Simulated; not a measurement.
# Photoemission and inverse photoemission of GaN

GaN in the cubic space group F4̄3m, a = 4.507 Å. An LDA calculation by the program (a plane-wave cutoff of 420 eV and 10 × 10 × 10 k-points); the density of states was taken on 18 × 18 × 18 k-points. Each shell's density of states is weighted with its atomic cross section and its angular factor (linearly polarised light, analyser at 0°) and broadened (Gaussian of 0.15 eV, Lorentzian of 0.1 eV growing by 0.03 eV per eV of depth). The inverse spectrum is the broadened density of empty states without matrix elements.

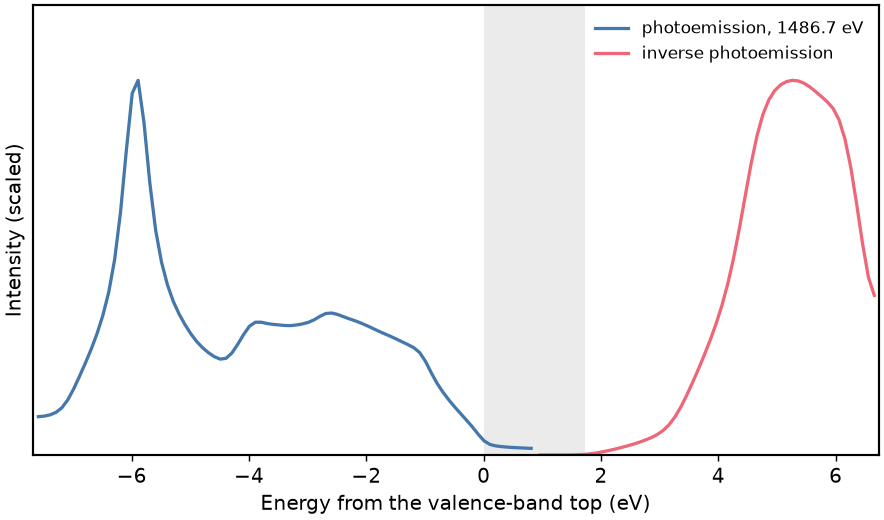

The levels leave a gap of 1.7 eV (shaded). Read at a tenth of each curve's maximum in the plot, the two spectra stand 3.6 eV apart: the photoemission edge lies 0.3 eV below the highest filled state and the inverse spectrum sets in 1.5 eV above the lowest empty state, since few states lie there. By the density of states the highest filled states are mostly N 2p (87 %); the lowest empty ones are a mix of N 2s (36 %), Ga 4s (30 %) and N 2p (21 %). Weighted with their cross sections, the filled states in the plot are a mix of Ga 4s (43 %), Ga 4p (21 %) and Ga 3d (16 %).

LDA as a rule gives too small a gap.

Cost of the run (SCF, bands and DOS, LDA, GaN, 2 atoms, k-mesh 10×10×10, cutoff 420 eV, dense mesh 18×18×18): 1.5 s of wall time on 4 threads of Intel Xeon Platinum 8581C at 2.10GHz (Emerald Rapids), shared host.
